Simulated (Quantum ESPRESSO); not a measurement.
**NbB2: geometry relaxation (part 1 of 2)**

NbB2 (P6/mmm, 3 atoms in the cell), computed with Kohn-Sham DFT of a periodic cell, PBEsol, SSSP 1.3 efficiency PBE, no spin polarisation (Quantum ESPRESSO 7.5).

The structure derives from an entry of the Crystallography Open Database.

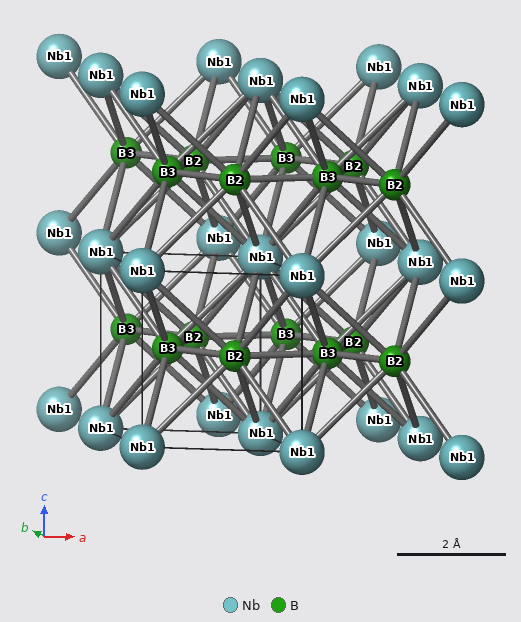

*The structure as given in the input (ball-and-stick view of the cell of the calculation, repeated 2 × 2 × 2, seen slightly off an axis; atoms are numbered from 1 in the order of the input).*

**Summary**

| quantity | value |
| --- | --- |
| outcome | converged |
| space group (tolerance 0.01 Å) | P6/mmm (191) |
| electrons treated | 19 |
| free energy | −4666.7008 eV |
| Fermi energy | 18.725 eV |
| gap on the k-point mesh | none (metallic) |
| pressure | −0.07 GPa |
| final volume | 27.27 Å³ |
| largest force (length of the vector) | under 0.001 eV/Å |
| hardware | 2 threads of Arm Neoverse V1, 24 GiB of memory available, shared host |
| wall time | 15 s (CPU time 31 s) |
| peak memory | 0.24 GiB |

Further notes kept with the run: potentials made for another functional. Points of doubt noted for this run: potentials made for another functional.

**Input file**
```
&CONTROL
  calculation = 'relax'
  prefix = 'pwscf'
  outdir = './tmp'
  pseudo_dir = './pseudo'
  tprnfor = .true.
  tstress = .true.
  disk_io = 'low'
  nstep = 40
  forc_conv_thr = 0.0004
  etot_conv_thr = 1d-05
/
&SYSTEM
  ibrav = 0
  nat = 3
  ntyp = 2
  ecutwfc = 55
  ecutrho = 440
  nbnd = 16
  input_dft = 'pbesol'
  occupations = 'smearing'
  smearing = 'fd'
  degauss = 0.00367493
/
&ELECTRONS
  conv_thr = 6d-10
  electron_maxstep = 120
  mixing_beta = 0.5
/
&IONS
  ion_dynamics = 'bfgs'
/
ATOMIC_SPECIES
Nb    92.9064 Nb.pbe-spn-kjpaw_psl.0.3.0.UPF
B     10.8100 b_pbe_v1.4.uspp.F.UPF
CELL_PARAMETERS bohr
   5.8316948206    0.0000000000    0.0000000000
  -2.9158474103    5.0503958618    0.0000000000
   0.0000000000    0.0000000000    6.2474345680
ATOMIC_POSITIONS bohr
Nb     0.0000000000    0.0000000000    0.0000000000
B      2.9158474106    1.6834652871    3.1237172840
B     -0.0000000003    3.3669305747    3.1237172840
K_POINTS automatic
10 10 8 0 0 0
```

Run as:
```bash
OMP_NUM_THREADS=1 mpirun -n 2 pw.x -nk 2 -in pw.in > pw.out
```

**What the program printed**
```
This program is part of the open-source Quantum ESPRESSO suite
     for quantum simulation of materials; please cite
         "P. Giannozzi et al., J. Phys.:Condens. Matter 21 395502 (2009);
         "P. Giannozzi et al., J. Phys.:Condens. Matter 29 465901 (2017);
         "P. Giannozzi et al., J. Chem. Phys. 152 154105 (2020);
          URL
     in publications or presentations arising from this work. More details at

     file Nb.pbe-spn-kjpaw_psl.0.3.0.UPF: wavefunction(s)  4S 4P renormalized

     IMPORTANT: XC functional enforced from input :
     Exchange-correlation= PBESOL
                           (   1   4  10   8   0   0   0)
     Any further DFT definition will be discarded
     Please, verify this is what you really want

     Message from routine setup:
     using ibrav=0 with symmetry is DISCOURAGED, use correct ibrav instead

     K-points division:     npool     =       2
     Subspace diagonalization in iterative solution of the eigenvalue problem:
     a serial algorithm will be used

     G-vector sticks info
     --------------------
     sticks:   dense  smooth     PW     G-vecs:    dense   smooth      PW
     Sum        1039     511    163                28727    10151    1739

     Using Slab Decomposition

     bravais-lattice index     =            0
     lattice parameter (alat)  =       5.8317  a.u.
     unit-cell volume          =     184.0017 (a.u.)^3
     number of atoms/cell      =            3
     number of atomic types    =            2
     number of electrons       =        19.00
     number of Kohn-Sham states=           16
     kinetic-energy cutoff     =      55.0000  Ry
     charge density cutoff     =     440.0000  Ry
     scf convergence threshold =      6.0E-10
     mixing beta               =       0.5000
     number of iterations used =            8  plain     mixing
     energy convergence thresh.=      1.0E-05
     force convergence thresh. =      4.0E-04
     Exchange-correlation= PBESOL
                           (   1   4  10   8   0   0   0)
     nstep                     =           40

     celldm(1)=   5.831695  celldm(2)=   0.000000  celldm(3)=   0.000000
     celldm(4)=   0.000000  celldm(5)=   0.000000  celldm(6)=   0.000000

     crystal axes: (cart. coord. in units of alat)
               a(1) = (   1.000000   0.000000   0.000000 )
               a(2) = (  -0.500000   0.866025   0.000000 )
               a(3) = (   0.000000   0.000000   1.071290 )

     reciprocal axes: (cart. coord. in units 2 pi/alat)
               b(1) = (  1.000000  0.577350 -0.000000 )
               b(2) = (  0.000000  1.154701  0.000000 )
               b(3) = (  0.000000 -0.000000  0.933454 )

     PseudoPot. # 1 for Nb read from file:
     Nb.pbe-spn-kjpaw_psl.0.3.0.UPF
     Pseudo is Projector augmented-wave + core cor, Zval = 13.0
     Generated using "atomic" code by A. Dal Corso  v.5.0.99 svn rev. 10869
     Shape of augmentation charge: PSQ
     Using radial grid of 1227 points,  6 beta functions with:
                l(1) =   0
                l(2) =   0
                l(3) =   1
                l(4) =   1
                l(5) =   2
                l(6) =   2
     Q(r) pseudized with 0 coefficients

     PseudoPot. # 2 for B  read from file:
     b_pbe_v1.4.uspp.F.UPF
     Pseudo is Ultrasoft + core correction, Zval =  3.0
     Generated by new atomic code, or converted to UPF format
     Using radial grid of  781 points,  4 beta functions with:
                l(1) =   0
                l(2) =   0
                l(3) =   1
                l(4) =   1
     Q(r) pseudized with  8 coefficients,  rinner =    1.100   1.100   1.100

     atomic species   valence    mass     pseudopotential
     Nb               13.00    92.90640     Nb( 1.00)
     B                 3.00    10.81000     B ( 1.00)

     24 Sym. Ops., with inversion, found

   Cartesian axes

     site n.     atom                  positions (alat units)
         1        Nb     tau(   1) = (   0.0000000   0.0000000   0.0000000  )
         2        B      tau(   2) = (   0.5000000   0.2886751   0.5356448  )
         3        B      tau(   3) = (  -0.0000000   0.5773503   0.5356448  )

     number of k points=    70  Fermi-Dirac smearing, width (Ry)=  0.0037
                       cart. coord. in units 2pi/alat
        k(    1) = (   0.0000000   0.0000000   0.0000000), wk =   0.0025000
        k(    2) = (   0.0000000   0.0000000   0.1166818), wk =   0.0050000
        k(    3) = (   0.0000000   0.0000000   0.2333636), wk =   0.0050000
        k(    4) = (   0.0000000   0.0000000   0.3500454), wk =   0.0050000
        k(    5) = (   0.0000000   0.0000000  -0.4667272), wk =   0.0025000
        k(    6) = (   0.0000000   0.1154701   0.0000000), wk =   0.0150000
        k(    7) = (   0.0000000   0.1154701   0.1166818), wk =   0.0300000
        k(    8) = (   0.0000000   0.1154701   0.2333636), wk =   0.0300000
        k(    9) = (   0.0000000   0.1154701   0.3500454), wk =   0.0300000
        k(   10) = (   0.0000000   0.1154701  -0.4667272), wk =   0.0150000
        k(   11) = (   0.0000000   0.2309401   0.0000000), wk =   0.0150000
        k(   12) = (   0.0000000   0.2309401   0.1166818), wk =   0.0300000
        k(   13) = (   0.0000000   0.2309401   0.2333636), wk =   0.0300000
        k(   14) = (   0.0000000   0.2309401   0.3500454), wk =   0.0300000
        k(   15) = (   0.0000000   0.2309401  -0.4667272), wk =   0.0150000
        k(   16) = (   0.0000000   0.3464102   0.0000000), wk =   0.0150000
        k(   17) = (   0.0000000   0.3464102   0.1166818), wk =   0.0300000
        k(   18) = (   0.0000000   0.3464102   0.2333636), wk =   0.0300000
        k(   19) = (   0.0000000   0.3464102   0.3500454), wk =   0.0300000
        k(   20) = (   0.0000000   0.3464102  -0.4667272), wk =   0.0150000
        k(   21) = (   0.0000000   0.4618802   0.0000000), wk =   0.0150000
        k(   22) = (   0.0000000   0.4618802   0.1166818), wk =   0.0300000
        k(   23) = (   0.0000000   0.4618802   0.2333636), wk =   0.0300000
        k(   24) = (   0.0000000   0.4618802   0.3500454), wk =   0.0300000
        k(   25) = (   0.0000000   0.4618802  -0.4667272), wk =   0.0150000
        k(   26) = (   0.0000000  -0.5773503   0.0000000), wk =   0.0075000
        k(   27) = (   0.0000000  -0.5773503   0.1166818), wk =   0.0150000
        k(   28) = (   0.0000000  -0.5773503   0.2333636), wk =   0.0150000
        k(   29) = (   0.0000000  -0.5773503   0.3500454), wk =   0.0150000
        k(   30) = (   0.0000000  -0.5773503  -0.4667272), wk =   0.0075000
        k(   31) = (   0.1000000   0.1732051   0.0000000), wk =   0.0150000
        k(   32) = (   0.1000000   0.1732051   0.1166818), wk =   0.0300000
        k(   33) = (   0.1000000   0.1732051   0.2333636), wk =   0.0300000
        k(   34) = (   0.1000000   0.1732051   0.3500454), wk =   0.0300000
        k(   35) = (   0.1000000   0.1732051  -0.4667272), wk =   0.0150000
        k(   36) = (   0.1000000   0.2886751   0.0000000), wk =   0.0300000
        k(   37) = (   0.1000000   0.2886751   0.1166818), wk =   0.0600000
        k(   38) = (   0.1000000   0.2886751   0.2333636), wk =   0.0600000
        k(   39) = (   0.1000000   0.2886751   0.3500454), wk =   0.0600000
        k(   40) = (   0.1000000   0.2886751  -0.4667272), wk =   0.0300000
        k(   41) = (   0.1000000   0.4041452   0.0000000), wk =   0.0300000
        k(   42) = (   0.1000000   0.4041452   0.1166818), wk =   0.0600000
        k(   43) = (   0.1000000   0.4041452   0.2333636), wk =   0.0600000
        k(   44) = (   0.1000000   0.4041452   0.3500454), wk =   0.0600000
        k(   45) = (   0.1000000   0.4041452  -0.4667272), wk =   0.0300000
        k(   46) = (   0.1000000   0.5196152   0.0000000), wk =   0.0300000
        k(   47) = (   0.1000000   0.5196152   0.1166818), wk =   0.0600000
        k(   48) = (   0.1000000   0.5196152   0.2333636), wk =   0.0600000
        k(   49) = (   0.1000000   0.5196152   0.3500454), wk =   0.0600000
        k(   50) = (   0.1000000   0.5196152  -0.4667272), wk =   0.0300000
        k(   51) = (   0.2000000   0.3464102   0.0000000), wk =   0.0150000
        k(   52) = (   0.2000000   0.3464102   0.1166818), wk =   0.0300000
        k(   53) = (   0.2000000   0.3464102   0.2333636), wk =   0.0300000
        k(   54) = (   0.2000000   0.3464102   0.3500454), wk =   0.0300000
        k(   55) = (   0.2000000   0.3464102  -0.4667272), wk =   0.0150000
        k(   56) = (   0.2000000   0.4618802   0.0000000), wk =   0.0300000
        k(   57) = (   0.2000000   0.4618802   0.1166818), wk =   0.0600000
        k(   58) = (   0.2000000   0.4618802   0.2333636), wk =   0.0600000
        k(   59) = (   0.2000000   0.4618802   0.3500454), wk =   0.0600000
        k(   60) = (   0.2000000   0.4618802  -0.4667272), wk =   0.0300000
        k(   61) = (   0.2000000   0.5773503   0.0000000), wk =   0.0150000
        k(   62) = (   0.2000000   0.5773503   0.1166818), wk =   0.0300000
        k(   63) = (   0.2000000   0.5773503   0.2333636), wk =   0.0300000
        k(   64) = (   0.2000000   0.5773503   0.3500454), wk =   0.0300000
        k(   65) = (   0.2000000   0.5773503  -0.4667272), wk =   0.0150000
        k(   66) = (   0.3000000   0.5196152   0.0000000), wk =   0.0150000
        k(   67) = (   0.3000000   0.5196152   0.1166818), wk =   0.0300000
        k(   68) = (   0.3000000   0.5196152   0.2333636), wk =   0.0300000
        k(   69) = (   0.3000000   0.5196152   0.3500454), wk =   0.0300000
        k(   70) = (   0.3000000   0.5196152  -0.4667272), wk =   0.0150000

     Dense  grid:    28727 G-vectors     FFT dimensions: (  40,  40,  45)

     Smooth grid:    10151 G-vectors     FFT dimensions: (  27,  27,  30)

     Check: negative core charge=   -0.000001

     Initial potential from superposition of free atoms

     starting charge      18.9973, renormalised to      19.0000
     Starting wfcs are   18 randomized atomic wfcs
     Checking if some PAW data can be deallocated...

     Self-consistent Calculation

     iteration #  1     ecut=    55.00 Ry     beta= 0.50
     Davidson diagonalization with overlap
     ethr =  1.00E-02,  avg # of iterations =  3.1

     total energy              =    -342.68695678 Ry
     estimated scf accuracy    <       0.82868337 Ry

     iteration #  2     ecut=    55.00 Ry     beta= 0.50
     Davidson diagonalization with overlap
     ethr =  4.36E-03,  avg # of iterations =  2.3

     total energy              =    -342.92293140 Ry
     estimated scf accuracy    <       0.33913507 Ry

     iteration #  3     ecut=    55.00 Ry     beta= 0.50
     Davidson diagonalization with overlap
     ethr =  1.78E-03,  avg # of iterations =  1.6

     total energy              =    -342.99500358 Ry
     estimated scf accuracy    <       0.00418981 Ry

     iteration #  4     ecut=    55.00 Ry     beta= 0.50
     Davidson diagonalization with overlap
     ethr =  2.21E-05,  avg # of iterations =  3.8

     total energy              =    -342.99611152 Ry
     estimated scf accuracy    <       0.00026260 Ry

     iteration #  5     ecut=    55.00 Ry     beta= 0.50
     Davidson diagonalization with overlap
     ethr =  1.38E-06,  avg # of iterations =  3.7

     total energy              =    -342.99618122 Ry
     estimated scf accuracy    <       0.00001850 Ry

     iteration #  6     ecut=    55.00 Ry     beta= 0.50
     Davidson diagonalization with overlap
     ethr =  9.73E-08,  avg # of iterations =  2.1

     total energy              =    -342.99618507 Ry
     estimated scf accuracy    <       0.00000026 Ry

     iteration #  7     ecut=    55.00 Ry     beta= 0.50
     Davidson diagonalization with overlap
     ethr =  1.37E-09,  avg # of iterations =  4.5

     total energy              =    -342.99618538 Ry
     estimated scf accuracy    <       0.00000001 Ry

     iteration #  8     ecut=    55.00 Ry     beta= 0.50
     Davidson diagonalization with overlap
     ethr =  5.28E-11,  avg # of iterations =  2.3

     total energy              =    -342.99618538 Ry
     estimated scf accuracy    <          2.5E-09 Ry

     iteration #  9     ecut=    55.00 Ry     beta= 0.50
     Davidson diagonalization with overlap
     ethr =  1.30E-11,  avg # of iterations =  1.6

     End of self-consistent calculation

          k = 0.0000 0.0000 0.0000 (  1263 PWs)   bands (ev):

   -36.8913 -13.1221 -12.6435 -12.6435   4.3901  14.3798  14.4038  14.4038
    15.5907  20.0306  20.0306  21.9313  21.9313  23.1066  23.1066  23.2307

          k = 0.0000 0.0000 0.1167 (  1239 PWs)   bands (ev):

   -36.8877 -13.1796 -12.6390 -12.6390   4.6449  13.5061  14.5811  14.5811
    16.3506  19.1914  19.1914  21.3919  21.3919  23.2121  24.3327  24.3327

          k = 0.0000 0.0000 0.2334 (  1251 PWs)   bands (ev):

   -36.8792 -13.3159 -12.6281 -12.6281   5.3382  12.1057  15.1064  15.1064
    17.5514  18.0239  18.0239  20.1172  20.1172  23.1667  26.3633  26.5903

          k = 0.0000 0.0000 0.3500 (  1262 PWs)   bands (ev):

   -36.8707 -13.4484 -12.6171 -12.6171   6.2415  10.7605  15.9510  15.9510
    17.2401  17.2401  18.6443  18.6443  18.7737  23.1207  26.2848  28.8484

          k = 0.0000 0.0000-0.4667 (  1262 PWs)   bands (ev):

   -36.8672 -13.5023 -12.6126 -12.6126   6.7651  10.0893  16.7984  16.7984
    16.9698  16.9698  17.5625  17.5625  19.3759  23.1013  26.2541  29.9638

          k = 0.0000 0.1155 0.0000 (  1246 PWs)   bands (ev):

   -36.8823 -13.1091 -12.7228 -12.6612   4.5972  13.8953  14.4648  14.5378
    15.2526  19.9276  20.5191  20.8630  21.1442  23.9469  24.0072  24.4171

          k = 0.0000 0.1155 0.1167 (  1255 PWs)   bands (ev):

   -36.8788 -13.1660 -12.7177 -12.6566   4.8412  13.5982  14.0366  14.5923
    15.9921  18.9982  19.4387  21.3027  21.4489  23.9698  24.3145  24.9315

          k = 0.0000 0.1155 0.2334 (  1262 PWs)   bands (ev):

   -36.8703 -13.3006 -12.7055 -12.6453   5.4988  12.2437  14.4161  14.9206
    16.8007  17.9677  18.6108  20.4212  20.7006  23.9491  25.8559  26.7744

          k = 0.0000 0.1155 0.3500 (  1256 PWs)   bands (ev):

   -36.8618 -13.4314 -12.6933 -12.6339   6.3331  10.9874  14.8959  15.2403
    16.9762  17.5975  18.6997  19.4245  19.4725  23.9337  26.5485  28.2519

          k = 0.0000 0.1155-0.4667 (  1266 PWs)   bands (ev):

   -36.8583 -13.4847 -12.6883 -12.6292   6.7939  10.3886  15.1347  15.3351
    16.9641  17.8369  18.4433  18.6643  19.4975  23.9273  26.6216  28.7764

          k = 0.0000 0.2309 0.0000 (  1256 PWs)   bands (ev):

   -36.8585 -13.0750 -12.9259 -12.7074   5.1871  12.7328  14.5716  14.5883
    14.8231  19.6718  19.8105  20.5806  21.3351  24.6178  25.0031  25.9251
```
